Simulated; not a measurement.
# How BaS (Fm-3m) expands on warming, part 2 of 3

Wanted: α(T), C_P(T) and B(T) of BaS in the quasi-harmonic approximation.

DFT r2SCAN, scalar-relativistic, plane waves, PAW (the session's first sound run).

So far. Step 2 (A first coarse run): The start is under 0.81 GPa at this level and looks like an insulator or semiconductor on this mesh. Step 4 (Relaxing to small residual forces and stress): The residual pressure is -0.0093 GPa, small enough for phonons.

### Step 6. The quasi-harmonic study

Thermal expansion follows from how the free energy of the vibrations (and of the electrons in a metal) changes with strain, so the program makes strained cells, their phonons and a fit in one run.

The input, input.yaml:

```yaml
crystal:
  lattice:
    - [0.0, 3.2127200363, 3.2127200363]
    - [3.2127200363, 0.0, 3.2127200363]
    - [3.2127200363, 3.2127200363, 0.0]
  atoms:
    - { symbol: Ba, position: [0.0, 0.0, 0.0] }
    - { symbol: S, position: [0.5, 0.5, 0.5] }
kpoints:
  mp_grid: { grid: [8, 8, 8] }
hamiltonian:
  xc: r2scan
scf:
  occupations: { method: fixed }
output:
  eigenvalues: true
phonons:
  method: dfpt
  qmesh: [4, 4, 4]
  temperatures: { t_max: 800.0, t_step: 50 }
  thermal_expansion: {}
```

Command:

```
$ dft run input.yaml --threads 4 --pin off --max-ram 8192MiB --backend cpu --events-out ev --progress --plain --runs-dir out
```

Numbers of over 12 decimals in the logs are rounded to 6 here.

The log of the run:

```text
The last accepted step is kept in <dir> (removed where the run ends without a failure and the disk answers)
Engine: dft, aarch64-unknown-linux-gnu
Pseudopotentials: kind: paw
Pseudopotential: Ba, paw, valence charge 10, recommended cutoff 500 eV (meta_gga), Ba.paw
Pseudopotential: S, paw, valence charge 6, recommended cutoff 500 eV (meta_gga), S.paw
Functional definition: r2SCAN
  parameter k0 = 0.174
  parameter k1 = 0.065
  parameter a1 = 4.9479
  exchange = r2scan_x(k0 = k0, k1 = k1, a1 = a1)
  correlation = r2scan_c
Crystal: 2 atoms, lattice volume = 66.321 Å³
Basis set: ecut = 580 eV, 2085 PW (Γ), exchange–correlation on 180×180×180 points (125 copies of the dense FFT grid, shifted against one another)
Bands: 12, of which v1, the nominal top of the filled ones, is band 8 counted from 1 (7 counted from 0)
Symmetry: 48 space group operations
Space group: Fm-3m (ITA 225), of the structure as read, at distance tolerance 4.0e-5 Å
k-points: 29 of 512
Non-local potential: Ba, projectors of the file, l = 0: 3, l = 1: 2, l = 2: 2, l = 3: 2
Non-local potential: S, projectors of the file, l = 0: 2, l = 1: 2, l = 2: 2
PAW form: soft (Blöchl's): semilocal exchange-correlation on the pseudo side does not see the compensation charge
PAW frozen core: Ba, regenerated for the run's functional (the file was generated under x = pbe(κ = 0.804, μ = 0.219515), c = pbe(β = 0.066725))
PAW frozen core: S, regenerated for the run's functional (the file was generated under x = pbe(κ = 0.804, μ = 0.219515), c = pbe(β = 0.066725))
PAW one-centre angular grid: Ba, 302 points (default); XC on 160 Gauss nodes
PAW one-centre angular grid: S, 302 points (default); XC on 160 Gauss nodes
Initial density: superposition of atomic densities (neutral atoms: chi_scale 0, normalization atom), corrected by the library's trained network
Initial wavefunctions: pseudopotential atomic-orbital guess
Functional: x = r2scan, c = r2scan; τ floored in thin density (d = 2e-4 eV/Å³)
SCF iter   1: F=—  HF=-6875.081283 eV  |F-HF|=—  |Δ(HF+E_count)|=         —  Δρ=3.89e-3  dr2=1.02e-2  dr2_τ=5.32e-3  ethr=1.77e-3  ⟨swp⟩=5.6  Hψ=2108  notcnv=0  defer=43
preconditioner: auto → none  [insulator: Δε(μ)=2.623 eV  Ē_g=12.647 eV  n_scr=14 (ndim 8)  ℏωp=17.1 eV  f_vac=0.000  ε∞_Penn≈2.8]
SCF iter   2: F=—  HF=-6875.132007 eV  |F-HF|=—  |Δ(HF+E_count)|=   5.07e-2  Δρ=1.82e-3  dr2=1.27e-3  dr2_τ=1.74e-4  ethr=6.37e-5  ⟨swp⟩=3.0  Hψ=954  notcnv=0  defer=53
SCF iter   3: F=—  HF=-6875.132207 eV  |F-HF|=—  |Δ(HF+E_count)|=   2.00e-4  Δρ=6.31e-4  dr2=2.75e-4  dr2_τ=3.09e-5  ethr=7.96e-6  ⟨swp⟩=2.4  Hψ=625  notcnv=0  defer=53
SCF iter   4: F=—  HF=-6875.132213 eV  |F-HF|=—  |Δ(HF+E_count)|=   5.73e-6  Δρ=2.15e-4  dr2=1.73e-5  dr2_τ=1.91e-6  ethr=1.72e-6  ⟨swp⟩=2.2  Hψ=524  notcnv=0  defer=53
SCF iter   5: F=—  HF=-6875.132224 eV  |F-HF|=—  |Δ(HF+E_count)|=   1.19e-5  Δρ=4.02e-5  dr2=7.91e-7  dr2_τ=4.79e-8  ethr=1.08e-7  ⟨swp⟩=2.7  Hψ=596  notcnv=0  defer=33
SCF iter   6: F=—  HF=-6875.132226 eV  |F-HF|=—  |Δ(HF+E_count)|=   1.68e-6  Δρ=3.25e-6  dr2=1.15e-8  dr2_τ=5.06e-10  ethr=4.94e-9  ⟨swp⟩=2.0  Hψ=558  notcnv=0  defer=8
SCF iter   7: F=—  HF=-6875.132226 eV  |F-HF|=—  |Δ(HF+E_count)|=  4.82e-10  Δρ=4.51e-7  dr2=7.56e-11  dr2_τ=1.30e-11  ethr=7.17e-11  ⟨swp⟩=2.0  Hψ=548  notcnv=0  defer=8
SCF iter   8: F=-6875.132226 eV  HF=-6875.132226 eV  |F-HF|=1.82e-11  |Δ(HF+E_count)|=  4.51e-10  Δρ=1.20e-7  dr2=6.99e-12  dr2_τ=5.25e-13  ethr=1.00e-12  ⟨swp⟩=8.7  Hψ=2517  notcnv=0
SCF 1 converged in 8 iterations: F = -6875.132226 eV  dr2 = 6.99e-12
[...]
relax step   1: F+E_penalty+E_count = -6875.13222608 eV  Δ(F+E_penalty+E_count) = +0.000e0 eV  max|allowed force component| = 4.848e-30 eV/Å  Δτ_max = 0.0000 Å  (8 SCF iters, accepted)
SCF converged after 8 iterations
Free energy (F): -6875.132226 eV
Harris-Foulkes:  -6875.132226 eV  (|F-HF|=1.82e-11)
Internal energy: -6875.132226 eV  (E = F + TS)
E sigma→0 (E₀):  -6875.132226 eV
Fermi energy:    5.389806 eV
--- Per-component energies (eV) ---
  E_band       = -61.979451
  E_kinetic    = 275.972471
  E_local      = -407.394263  (includes V_loc(G=0)·N_el)
  E_nonlocal   = 83.693408
  E_hartree    = 129.065007
  E_xc         = -250.178172
  E_vxc        = -243.754984  (∫ρ·V_xc dr)
  E_paw        = -5861.034130  (= ΣΔE_a)
  E_vpaw       = -40.315093  (= ΣTr[D̂ρ^β])
  E_aug_tail   = 0.000001  (compensation charges beyond the density's cutoff)
  E_vtau       = 11.688971  (kinetic-family band-sum trace: ∫τ·v_τ [+ j·A + Jᵃ·Aᵃ] dr)
  E_ewald      = -845.217197
  E_core_change = -0.039351  (= ΣΔE_core)
  E_smearing   = -0.000000  (= −TS)
  E_closure    = 0.000000  (closes the sum)
  Σ components = -6875.132226   (vs F -6875.132226, Δ=0.00e0)
--- Forces (eV/Å), atoms counted from 1 ---
  atom   1  Ba    -0.00000000     0.00000000    -0.00000000
  atom   2  S      0.00000000    -0.00000000     0.00000000
  max |Σ_I F_I| component: 7.13e-30 eV/Å
--- Stress (GPa, compression-positive) ---
       -0.009075      -0.000000       0.000000
        0.000000      -0.009075      -0.000000
       -0.000000      -0.000000      -0.009075
  P = ⅓ Tr σ = -0.0091 GPa (-0.091 kbar)
--- Band table (eV; the first three rows and the last of 29) ---
  k-point 0: bands = [... 4 lower, -5.3136, 5.3898, 5.3898, 5.3898, 9.6102, 9.7789, 9.7789, 9.7789]
  k-point 1: bands = [... 4 lower, -4.9806, 5.0273, 5.2076, 5.2076, 9.7526, 10.0030, 10.0030, 10.1721]
  k-point 2: bands = [... 4 lower, -4.5120, 4.3414, 4.8343, 4.8343, 9.9227, 10.6355, 10.6355, 11.3428]
  k-point 28: bands = [... 4 lower, -4.6637, 4.3631, 4.9569, 4.9569, 10.0864, 10.0864, 12.2932, 12.9128]
── thermal expansion: 3 new cells, 3 in all ──
thermal expansion: relaxation of cell 2
thermal expansion: relaxation of cell 3
── thermal expansion: 2 new cells, 5 in all ──
thermal expansion: relaxation of cell 4
thermal expansion: lower-state search of cell 4
thermal expansion: phonons of cell 4
thermal expansion: relaxation of cell 5
thermal expansion: phonons of cell 5
── thermal expansion: 5 new cells, 10 in all ──
thermal expansion: relaxation of cell 6
thermal expansion: relaxation of cell 7
thermal expansion: relaxation of cell 8
thermal expansion: relaxation of cell 9
thermal expansion: relaxation of cell 10
thermal expansion: phonons of cell 6
```

The job ended after 47 min (4 threads of Arm Neoverse V1, shared host; peak memory 3.2 GiB).

The run was cut off at its time limit.

### Step 7. Relaxing at another setting

The functional, the potentials or the cutoff change, so the crystal is relaxed again at the new setting.

This step: DFT RPBE, scalar-relativistic, plane waves, PAW.

input.yaml, the sections that differ from step 6:

```yaml
hamiltonian:
  xc: rpbe
output:
  forces: true
  stress: true
  eigenvalues: true
relax:
  adjacent_minimum: "off"
  f_tol: 0.001
  max_steps: 60
  cell: { stress_tol: 0.01 }
# crystal, kpoints, scf: as in step 6
# phonons: removed
```

Total energies of two functionals don't compare. The cutoff isn't typed and follows the default for these files.

The log of the run:

```text
[...]
Crystal: 2 atoms, lattice volume = 66.321 Å³
Basis set: ecut = 420 eV, 1291 PW (Γ), exchange–correlation on 64×64×64 points (8 copies of the dense FFT grid, shifted against one another)
Bands: 12, of which v1, the nominal top of the filled ones, is band 8 counted from 1 (7 counted from 0)
Symmetry: 48 space group operations
[...]
k-points: 29 of 512
[...]
SCF iter   1: F=—  HF=-6868.955815 eV  |F-HF|=—  |Δ(HF+E_count)|=         —  Δρ=1.71e-3  dr2=1.81e-3  ethr=1.77e-3  ⟨swp⟩=5.8  Hψ=2090  notcnv=0  defer=45
[...]
SCF iter   6: F=-6868.956280 eV  HF=-6868.956280 eV  |F-HF|=2.15e-9  |Δ(HF+E_count)|=   6.63e-8  Δρ=2.51e-6  dr2=4.55e-9  ethr=6.25e-10  ⟨swp⟩=8.2  Hψ=2664  notcnv=0
SCF 1 converged in 6 iterations: F = -6868.956280 eV  dr2 = 4.55e-9
[...]
relax step   1: F+E_penalty+E_count = -6868.95628036 eV  Δ(F+E_penalty+E_count) = +0.000e0 eV  max|allowed force component| = 4.898e-30 eV/Å  Δτ_max = 0.0000 Å  P = +1.608 GPa  Ω = 66.321 Å³  (6 SCF iters, dr2 threshold 1.00e-7 eV, accepted)
Crystal: 2 atoms, lattice volume = 69.541 Å³
Basis set: ecut = 420 eV, 1363 PW (Γ), exchange–correlation on 64×64×64 points (8 copies of the dense FFT grid, shifted against one another)
[...]
SCF iter   5: F=-6868.968773 eV  HF=-6868.968773 eV  |F-HF|=5.19e-7  |Δ(HF+E_count)|=   1.83e-5  Δρ=1.17e-5  dr2=1.39e-7  ethr=1.25e-9  ⟨swp⟩=8.5  Hψ=3222  notcnv=0
SCF 2 converged in 5 iterations: F = -6868.968773 eV  dr2 = 1.39e-7
relax step   2: F+E_penalty+E_count = -6868.96877317 eV  Δ(F+E_penalty+E_count) = -1.249e-2 eV  max|allowed force component| = 3.386e-30 eV/Å  Δτ_max = 0.0000 Å  P = -0.282 GPa  Ω = 69.541 Å³  energy of the carried Pulay correction = -3.989e-5 eV  (5 SCF iters, dr2 threshold 2.00e-7 eV, accepted)
Crystal: 2 atoms, lattice volume = 69.041 Å³
[...]
SCF iter   4: F=-6868.969248 eV  HF=-6868.969248 eV  |F-HF|=1.77e-7  |Δ(HF+E_count)|=   3.01e-6  Δρ=8.49e-6  dr2=7.89e-8  ethr=1.24e-9  ⟨swp⟩=8.1  Hψ=3100  notcnv=0
SCF 3 converged in 4 iterations: F = -6868.969248 eV  dr2 = 7.89e-8
relax step   3: F+E_penalty+E_count = -6868.96924843 eV  Δ(F+E_penalty+E_count) = -4.753e-4 eV  max|allowed force component| = 3.402e-30 eV/Å  Δτ_max = 0.0000 Å  P = -0.018 GPa  Ω = 69.041 Å³  energy of the carried Pulay correction = -3.382e-5 eV  (4 SCF iters, dr2 threshold 1.98e-7 eV, accepted)
[...]
relax step   4: F+E_penalty+E_count = -6868.96925082 eV  Δ(F+E_penalty+E_count) = -2.387e-6 eV  max|allowed force component| = 2.284e-30 eV/Å  Δτ_max = 0.0000 Å  P = -0.000 GPa  Ω = 69.008 Å³  energy of the carried Pulay correction = -3.342e-5 eV  (4 SCF iters, dr2 threshold 7.77e-10 eV, accepted)
[...]
SCF iter   6: F=-6868.969283 eV  HF=-6868.969283 eV  |F-HF|=2.73e-12  |Δ(HF+E_count)|=  1.00e-11  Δρ=1.27e-8  dr2=7.64e-14  ethr=1.00e-12  ⟨swp⟩=7.8  Hψ=2927  notcnv=0
SCF 5 converged in 6 iterations: F = -6868.969283 eV  dr2 = 7.64e-14
relax step   5: F+E_penalty+E_count = -6868.96928253 eV  Δ(F+E_penalty+E_count) = -3.172e-5 eV  max|allowed force component| = 2.810e-30 eV/Å  Δτ_max = 0.0000 Å  P = -0.001 GPa  Ω = 69.008 Å³  stress off target by 5.57e-4 GPa  SCF on the basis re-selected at this cell (its energy is not comparable with the rows above)  (6 SCF iters)
[...]
SCF converged after 6 iterations
Free energy (F): -6868.969283 eV
[...]
Internal energy: -6868.969283 eV  (E = F + TS)
E sigma→0 (E₀):  -6868.969283 eV
Fermi energy:    5.386707 eV
[...]
--- Stress (GPa, compression-positive) ---
       -0.000557      -0.000000      -0.000000
       -0.000000      -0.000557      -0.000000
       -0.000000      -0.000000      -0.000557
  P = ⅓ Tr σ = -0.0006 GPa (-0.006 kbar)
--- Band table (eV; the first three rows and the last of 29) ---
  k-point 0: bands = [... 4 lower, -4.8099, 5.3867, 5.3867, 5.3867, 9.0266, 9.4293, 9.4293, 9.4293]
  k-point 1: bands = [... 4 lower, -4.5938, 5.0387, 5.2183, 5.2183, 9.3864, 9.6032, 9.6334, 9.6334]
  k-point 2: bands = [... 4 lower, -4.2237, 4.3945, 4.8743, 4.8743, 9.5920, 10.2074, 10.2074, 10.7058]
  k-point 28: bands = [... 4 lower, -4.3302, 4.4276, 4.9487, 4.9487, 9.7491, 9.7491, 11.5093, 12.1147]
--- Relaxed structure (4 steps of the walk, 4 accepted, 1 SCFs on fresh bases) ---
[...]
cell:  # Å, volume = 69.0081 Å³
    - [0, 3.255542, 3.255542]
    - [3.255542, 0, 3.255542]
    - [3.255542, 3.255542, 0]
  atoms:
    - { symbol: Ba, position: [0, 0, 0] }
    - { symbol: S, position: [0.5, 0.5, 0.5] }
```

Elapsed: 3.1 s, on 4 threads; peak memory 0.35 GiB; 11 s of CPU time.

Relaxation path:

```tsv
step	energy less that of the first step (eV)	largest force component (eV/Å)	pressure (GPa)	volume (Å³)
1	0.0000	0.0000	1.61	66.32
2	-0.0125	0.0000	-0.28	69.54
3	-0.0130	0.0000	-0.02	69.04
4	-0.0130	0.0000	0.00	69.01
5*	-0.0130	0.0000	0.00	69.01
```

Relaxation steps marked * repeat the geometry before them on a plane-wave basis chosen anew for their cell, so energy and pressure can jump there.

Forces are held to the 48 operations that the run works with; a distortion that breaks them can't arise in this run.

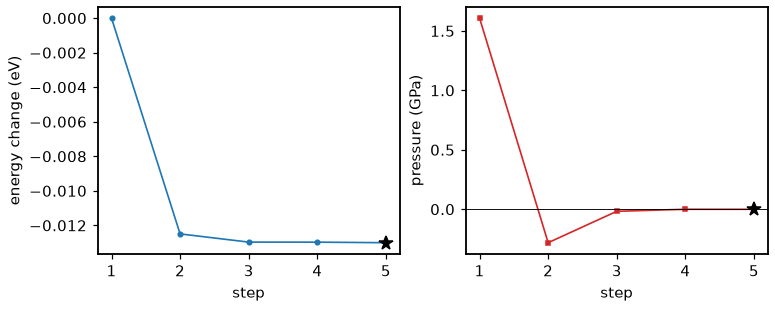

Energy and pressure along the relaxation. Stars mark steps on a basis chosen anew.

```tsv
conventional cell, symmetrised	before	after	change
a (Å)	6.425	6.511	+1.3 %
b (Å)	6.425	6.511	+1.3 %
c (Å)	6.425	6.511	+1.3 %
volume (Å³/atom)	33.16	34.50	+4.1 %
```

Final coordinates:

```
Ba S
1.0
     0.00000    3.25554    3.25554
     3.25554    0.00000    3.25554
     3.25554    3.25554    0.00000
Ba S
1 1
Direct
  0.00000 0.00000 0.00000
  0.50000 0.50000 0.50000
```

Numbers from this step:

```
pressure          : -5.57e-4 GPa
gap on the k-mesh : 2.432 eV
volume per atom   : 34.50 Å³
```

The residual pressure is -5.6e-4 GPa, small enough for phonons.

[end of part 2 of 3]

[Logs are printed without paths, hosts, clocks, repeated set-up lines and the standing remarks that a program may print on its own settings, such as how far it seeks lower states.]

[Hosts, paths, dates, database ids (printed as entryN), source tags and the programs' standing remarks are cut or masked in the printed files.]

[A step with changed settings may run another functional than the one named; its input shows which.]
